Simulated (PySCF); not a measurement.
# Bicyclo[3.1.0]hex-2-ene (C6H8): NMR shifts, electronic excitations and K edges in gas and solvents, part 2 of 2

PySCF 2.14.0. Atoms count from 0. The steps go on from the part before.

## Step 5: TDDFT and polarisability: CAM-B3LYP/def2-SVPD

What the job is given:

```
{"job": {"kind": "uv", "xc": "CAM-B3LYP", "basis": "def2-SVPD", "dynamic": true, "nstates": 6, "ntriplets": 0}, "charge": 0, "multiplicity": 1}
C     -1.515911    -0.157158     0.259435
C     -0.898096     1.020846     0.419655
C      0.484621     0.991279    -0.129409
C      1.410894     0.010298     0.544582
C      0.657231    -0.411047    -0.679240
C     -0.664181    -1.142835    -0.499019
H     -2.511073    -0.400423     0.639705
H     -1.324423     1.891954     0.922792
H      0.905547     1.872540    -0.622171
H      2.487053     0.169092     0.432844
H      1.103778    -0.385809     1.517912
H      1.229312    -0.576752    -1.595411
H     -1.121477    -1.394700    -1.472876
H     -0.547405    -2.098478     0.042381
```

With the program's defaults for keys left out, this is: TDDFT CAM-B3LYP/def2-SVPD, vertical, gas phase, core orbitals frozen in the response.

What it wrote:

```text
coarse grid: 11480 points
cycle   1  E = -233.0290568826  dE =  1.098e+00  |g| = 2.677e-01  |ddm| = 7.034e+00
cycle   2  E = -233.0411036722  dE = -1.205e-02  |g| = 2.074e-01  |ddm| = 9.867e-01
cycle   3  E = -233.0521324676  dE = -1.103e-02  |g| = 3.666e-02  |ddm| = 4.653e-01
cycle   4  E = -233.0524725446  dE = -3.401e-04  |g| = 1.089e-02  |ddm| = 1.258e-01
cycle   5  E = -233.0524991447  dE = -2.660e-05  |g| = 3.670e-03  |ddm| = 2.977e-02
cycle   6  E = -233.0525024506  dE = -3.306e-06  |g| = 9.114e-04  |ddm| = 8.978e-03
final grid: 110224 points
cycle   7  E = -233.1027780750  dE = -3.526e-05  |g| = 3.270e-03  |ddm| = 1.121e-01
cycle   8  E = -233.1027783157  dE = -2.407e-07  |g| = 3.312e-03  |ddm| = 1.777e-02
cycle   9  E = -233.1027810575  dE = -2.742e-06  |g| = 2.723e-04  |ddm| = 6.590e-03
cycle  10  E = -233.1027810652  dE = -7.641e-09  |g| = 2.320e-04  |ddm| = 1.239e-03
cycle  11  E = -233.1027810792  dE = -1.400e-08  |g| = 2.929e-05  |ddm| = 5.094e-04
cycle  12  E = -233.1027810794  dE = -2.214e-10  |g| = 8.764e-06  |ddm| = 1.049e-04
converged SCF energy = -233.1027810794

Static polarisability (au): isotropic 64.363, principal 54.458 65.551 73.080

Singlet excitations
state   eV       nm        f      main configurations
  1   6.3562    195.1   0.14357   H->L 0.91
  2   6.6357    186.8   0.00722   H->L+1 0.88
  3   7.2732    170.5   0.01697   H->L+2 0.75
  4   7.3190    169.4   0.02074   H-1->L 0.82
  5   7.3895    167.8   0.00355   H->L+3 0.81, H->L+2 0.10
  6   7.6168    162.8   0.01573   H->L+4 0.84
```

Wall time 25 s (1 thread of Arm Neoverse V1, shared host); peak memory 0.84 GiB.

Frontier orbitals and where they lie:

| orbital | eV | atoms |
| --- | --- | --- |
| HOMO−3 | -10.92 | C0 17 %, C5 15 %, C3 13 % |
| HOMO−2 | -10.49 | C3 23 %, C2 22 %, C1 14 % |
| HOMO−1 | -9.35 | C4 34 %, C2 20 %, C3 17 % |
| HOMO | -7.93 | C0 29 %, C1 25 %, C2 12 % |
| LUMO | 1.43 | C0 26 %, C1 26 %, C3 10 % |
| LUMO+1 | 1.62 | C0 11 %, C5 10 %, H12 10 % |
| LUMO+2 | 2.16 | H8 13 %, C0 13 %, H13 10 % |

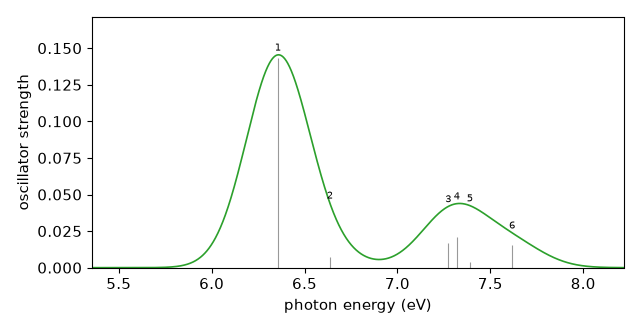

Absorption spectrum from the 6 singlet states computed; above the last one it falls off for lack of states. Lines are broadened to a width of 0.40 eV (Gaussian).

Ground-state properties from the same run:

| property | computed | measured |
| --- | --- | --- |
| dipole moment (D) | 0.30 | 0.29 |
| polarisability (Å³) | 9.54 | – |
| HOMO–LUMO gap (eV) | 9.36 | – |
| −ε(HOMO) (eV) | 7.93 | – |
| C6 with itself (au) | 1761 | – |

Measured: gas; NIST CCCBDB Release 22 (SRD 101), experimental dipoles.

## Step 6: Ultraviolet spectrum: CAM-B3LYP/def2-SVPD in acetone

Same as in step 5 but for these lines:

```diff
@@ -1,2 +1,2 @@
-{"job": {"kind": "uv", "xc": "CAM-B3LYP", "basis": "def2-SVPD", "dynamic": true, "nstates": 6, "ntriplets": 0}, "charge": 0, "multiplicity": 1}
+{"job": {"kind": "uv", "xc": "CAM-B3LYP", "basis": "def2-SVPD", "solvent": "acetone", "nstates": 6, "ntriplets": 0}, "charge": 0, "multiplicity": 1}
 C     -1.515911    -0.157158     0.259435
```

With the program's defaults for keys left out, this is: TDDFT CAM-B3LYP/def2-SVPD, vertical, IEF-PCM acetone (non-equilibrium linear response), core orbitals frozen in the response.

What it wrote:

```text
coarse grid: 11480 points
cycle   1  E = -233.0329496073  dE =  1.095e+00  |g| = 2.595e-01  |ddm| = 7.038e+00
cycle   2  E = -233.0456693300  dE = -1.272e-02  |g| = 1.877e-01  |ddm| = 9.997e-01
cycle   3  E = -233.0546886606  dE = -9.019e-03  |g| = 3.547e-02  |ddm| = 4.447e-01
cycle   4  E = -233.0550209378  dE = -3.323e-04  |g| = 9.071e-03  |ddm| = 1.250e-01
cycle   5  E = -233.0550401792  dE = -1.924e-05  |g| = 2.900e-03  |ddm| = 2.632e-02
cycle   6  E = -233.0550423665  dE = -2.187e-06  |g| = 5.250e-04  |ddm| = 7.423e-03
final grid: 110224 points
cycle   7  E = -233.1052911100  dE = -3.577e-05  |g| = 2.969e-03  |ddm| = 1.120e-01
cycle   8  E = -233.1052917328  dE = -6.227e-07  |g| = 2.757e-03  |ddm| = 1.728e-02
cycle   9  E = -233.1052936537  dE = -1.921e-06  |g| = 1.719e-04  |ddm| = 5.810e-03
cycle  10  E = -233.1052936611  dE = -7.402e-09  |g| = 1.291e-04  |ddm| = 1.199e-03
cycle  11  E = -233.1052936653  dE = -4.199e-09  |g| = 2.187e-05  |ddm| = 3.038e-04
cycle  12  E = -233.1052936654  dE = -1.352e-10  |g| = 8.529e-06  |ddm| = 8.928e-05
converged SCF energy = -233.1052936654

Static polarisability (au): isotropic 87.281, principal 74.969 86.933 99.942

Singlet excitations
state   eV       nm        f      main configurations
  1   6.2782    197.5   0.18513   H->L 0.93
  2   6.6764    185.7   0.01326   H->L+1 0.90
  3   7.2548    170.9   0.02598   H-1->L 0.92
  4   7.3811    168.0   0.02730   H->L+2 0.81
  5   7.4703    166.0   0.00254   H->L+3 0.88
  6   7.6514    162.0   0.01554   H->L+4 0.83
```

It took 21 s on 1 thread of Arm Neoverse V1, shared host; peak memory 0.85 GiB.

This run: HOMO -7.92 eV, LUMO 1.45 eV; lowest singlet 6.28 eV.

## Step 7: TDDFT and polarisability: CAM-B3LYP/def2-SVPD in cyclohexane

Same as in step 6 but for these lines:

```diff
@@ -1,2 +1,2 @@
-{"job": {"kind": "uv", "xc": "CAM-B3LYP", "basis": "def2-SVPD", "solvent": "acetone", "nstates": 6, "ntriplets": 0}, "charge": 0, "multiplicity": 1}
+{"job": {"kind": "uv", "xc": "CAM-B3LYP", "basis": "def2-SVPD", "solvent": "cyclohexane", "nstates": 6, "ntriplets": 0}, "charge": 0, "multiplicity": 1}
 C     -1.515911    -0.157158     0.259435
```

Level: TDDFT CAM-B3LYP/def2-SVPD, vertical, IEF-PCM cyclohexane (non-equilibrium linear response), core orbitals frozen in the response.

What it wrote:

```text
coarse grid: 11480 points
cycle   1  E = -233.0306691875  dE =  1.097e+00  |g| = 2.641e-01  |ddm| = 7.036e+00
cycle   2  E = -233.0430186144  dE = -1.235e-02  |g| = 1.988e-01  |ddm| = 9.836e-01
cycle   3  E = -233.0531492502  dE = -1.013e-02  |g| = 3.612e-02  |ddm| = 4.557e-01
cycle   4  E = -233.0534857061  dE = -3.365e-04  |g| = 9.998e-03  |ddm| = 1.249e-01
cycle   5  E = -233.0535085652  dE = -2.286e-05  |g| = 3.245e-03  |ddm| = 2.793e-02
cycle   6  E = -233.0535112125  dE = -2.647e-06  |g| = 7.063e-04  |ddm| = 8.055e-03
final grid: 110224 points
cycle   7  E = -233.1037765412  dE = -3.550e-05  |g| = 3.108e-03  |ddm| = 1.121e-01
cycle   8  E = -233.1037769981  dE = -4.568e-07  |g| = 3.015e-03  |ddm| = 1.739e-02
cycle   9  E = -233.1037792830  dE = -2.285e-06  |g| = 2.111e-04  |ddm| = 6.139e-03
cycle  10  E = -233.1037792892  dE = -6.256e-09  |g| = 1.814e-04  |ddm| = 1.193e-03
cycle  11  E = -233.1037792976  dE = -8.392e-09  |g| = 2.720e-05  |ddm| = 3.905e-04
cycle  12  E = -233.1037792978  dE = -1.937e-10  |g| = 8.529e-06  |ddm| = 9.778e-05
converged SCF energy = -233.1037792978

Static polarisability (au): isotropic 72.707, principal 61.343 73.675 83.103

Singlet excitations
state   eV       nm        f      main configurations
  1   6.2690    197.8   0.19437   H->L 0.92
  2   6.6397    186.7   0.01104   H->L+1 0.88
  3   7.2798    170.3   0.02403   H-1->L 0.77, H->L+2 0.13
  4   7.3103    169.6   0.02888   H->L+2 0.65, H-1->L 0.14, H->L+3 0.08
  5   7.4130    167.3   0.00344   H->L+3 0.81, H->L+2 0.10
  6   7.6221    162.7   0.01934   H->L+4 0.83
```

It took 21 s on 1 thread of Arm Neoverse V1, shared host; peak memory 0.89 GiB.

In short: HOMO -7.91 eV, LUMO 1.46 eV; lowest singlet 6.27 eV.

## Step 8: Core excitations: BHandHLYP/aug-pcX-1+pcseg-1

Same as in step 7 but for these lines:

```diff
@@ -1,2 +1,2 @@
-{"job": {"kind": "uv", "xc": "CAM-B3LYP", "basis": "def2-SVPD", "solvent": "cyclohexane", "nstates": 6, "ntriplets": 0}, "charge": 0, "multiplicity": 1}
+{"job": {"kind": "xas", "xc": "BHandHLYP", "basis": {"default": "aug-pcX-1", "H": "pcseg-1"}}, "charge": 0, "multiplicity": 1}
 C     -1.515911    -0.157158     0.259435
```

With the program's defaults for keys left out, this is: core-valence-separated TDA BHandHLYP/aug-pcX-1 H:pcseg-1, K edges, non-relativistic, gas phase.

What it wrote:

```text
coarse grid: 11480 points
cycle   1  E = -233.1451404580  dE =  1.167e+00  |g| = 2.984e-01  |ddm| = 5.019e+00
cycle   2  E = -233.1640707621  dE = -1.893e-02  |g| = 1.892e-01  |ddm| = 9.688e-01
cycle   3  E = -233.1725510390  dE = -8.480e-03  |g| = 5.888e-02  |ddm| = 3.992e-01
cycle   4  E = -233.1733891925  dE = -8.382e-04  |g| = 1.066e-02  |ddm| = 1.379e-01
cycle   5  E = -233.1734124019  dE = -2.321e-05  |g| = 4.071e-03  |ddm| = 1.993e-02
cycle   6  E = -233.1734162967  dE = -3.895e-06  |g| = 1.033e-03  |ddm| = 6.764e-03
final grid: 110224 points
cycle   7  E = -233.2175295590  dE = -7.582e-05  |g| = 3.328e-03  |ddm| = 6.529e-02
cycle   8  E = -233.2175297408  dE = -1.818e-07  |g| = 3.011e-03  |ddm| = 1.268e-02
cycle   9  E = -233.2175319148  dE = -2.174e-06  |g| = 3.703e-04  |ddm| = 5.149e-03
cycle  10  E = -233.2175319360  dE = -2.122e-08  |g| = 2.357e-04  |ddm| = 9.259e-04
cycle  11  E = -233.2175319500  dE = -1.400e-08  |g| = 2.658e-05  |ddm| = 3.713e-04
cycle  12  E = -233.2175319502  dE = -1.793e-10  |g| = 1.092e-05  |ddm| = 6.695e-05
converged SCF energy = -233.2175319502

C K edge
   eV          f      from atoms
  282.731   0.05575   C0
  282.789   0.06389   C1
  285.682   0.00857   C5 C0
  285.689   0.01203   C3
  285.693   0.01548   C0 C5
  285.736   0.00496   C2
  285.748   0.00960   C5
  285.766   0.01759   C4
  285.785   0.01584   C1
  285.866   0.03188   C3 C2
  285.877   0.01126   C2 C3
  286.157   0.01888   C4
  286.193   0.02190   C3
  286.360   0.02367   C5
  286.744   0.00083   C3
  286.780   0.00178   C0
  286.825   0.00172   C1
  286.867   0.01051   C4
  286.871   0.00145   C0
  286.903   0.00597   C4
  286.944   0.00176   C5
  286.965   0.00303   C2 C1
  286.970   0.00021   C1 C2
  287.004   0.00068   C0 C1
  287.028   0.00691   C3 C2
  287.029   0.03103   C2 C3
  287.031   0.00585   C1 C0
  287.122   0.00330   C2
```

It took 18 s on 1 thread of Arm Neoverse V1, shared host; peak memory 0.89 GiB.

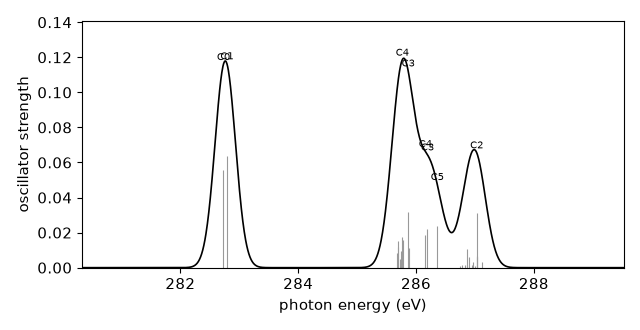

The C K edge. Lines are broadened to a width of 0.40 eV (Gaussian).

## Step 9: Run by run: NMR shifts

Shifts (ppm) of some atoms, chosen among heavy atoms and hydrogens apart, with basis size and wall time:

```csv
run,C1,C0,C5,C2,C4,H6,H11,functions,time
PBE0/pcSseg-1 in acetone,146.1,138.3,39.9,26.7,17.3,5.63,1.54,142,13 s
PBE0/pcSseg-1 in cyclohexane,145.6,137.0,39.4,26.4,17.0,5.54,1.46,142,12 s
```

The continuum's effect on the ground state:

```csv
solvent,ε,polarisation energy (Eh),μ (D)
cyclohexane,2.02,-0.0011,0.36
acetone,20.49,-0.0030,0.44
```

## Step 10: Comparing the runs: electronic excitations

Excitations and ground-state properties, with basis size and wall time:

```
                               run  lowest singlet (eV)  brightest (eV)      f  gap (eV)  α (Å³)  μ (D)  functions  time
               CAM-B3LYP/def2-SVPD                 6.36            6.36  0.144      9.36    9.54   0.30        184  25 s
    CAM-B3LYP/def2-SVPD in acetone                 6.28            6.28  0.185      9.37   12.93   0.43        184  21 s
CAM-B3LYP/def2-SVPD in cyclohexane                 6.27            6.27  0.194      9.36   10.77   0.35        184  21 s
```

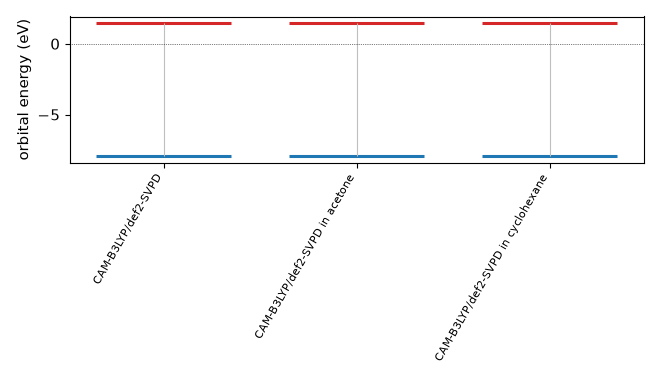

HOMO (blue) and LUMO (red) run by run.

The continuum's effect on the ground state:

| solvent | ε | polarisation energy (Eh) | μ (D) |
| --- | --- | --- | --- |
| cyclohexane | 2.02 | -0.0010 | 0.35 |
| acetone | 20.49 | -0.0027 | 0.43 |

## Step 11: Results

What follows sums up all 2 parts.

```
                                       quantity                                                  value
                                    point group                                                     C1
           rotational constants (main isotopes)                                   6.35, 4.53, 3.22 GHz
13C shifts against TMS (PBE0/pcSseg-1, acetone)               146.1, 138.3, 39.9, 26.7, 18.9, 17.3 ppm
 1H shifts against TMS (PBE0/pcSseg-1, acetone)    6.27, 5.63, 2.66, 2.42, 1.85, 1.54, 0.88, -0.36 ppm
           lowest singlet (CAM-B3LYP/def2-SVPD)                            6.36 eV (195 nm), f = 0.144
                                       C K edge  first line 282.73 eV, strongest 282.79 eV (f = 0.064)
                       range of the shift of C0                                     137.0 to 138.3 ppm
                    range of the lowest singlet                                        6.27 to 6.36 eV
```

Over 9 steps the energy fell by 0.178 eV; of the close pairs, C3–H9 changed most, 1.043 to 1.094 Å. No frequency check was run at this level, so the end point may be a saddle. The lowest singlet, at 6.36 eV, is HOMO→LUMO 0.91 and is bright. The dipole moment, 0.30 D, compares with 0.29 D measured (one conformer here). At the C edge the strongest single line lifts a 1s electron of C1 into several orbitals, led by LUMO+4 (weight 0.50), 0.1 eV above the first line. Absolute edge energies from this method are off by several eV; spacings are better. In ppm, C0 moves most: its shift spreads over 1.3 ppm, from 137.0 (PBE0/pcSseg-1 in cyclohexane) to 138.3 (PBE0/pcSseg-1 in acetone). Part of that comes from the computed reference. The continuum holds electrostatics alone: no hydrogen bonds to the solvent, and the gas-phase geometry is kept. The lowest singlet runs from 6.27 eV (CAM-B3LYP/def2-SVPD in cyclohexane) to 6.36 eV (CAM-B3LYP/def2-SVPD), while the orbital gap spans 9.36 to 9.37 eV. The lowest state need not be the same one in every run.
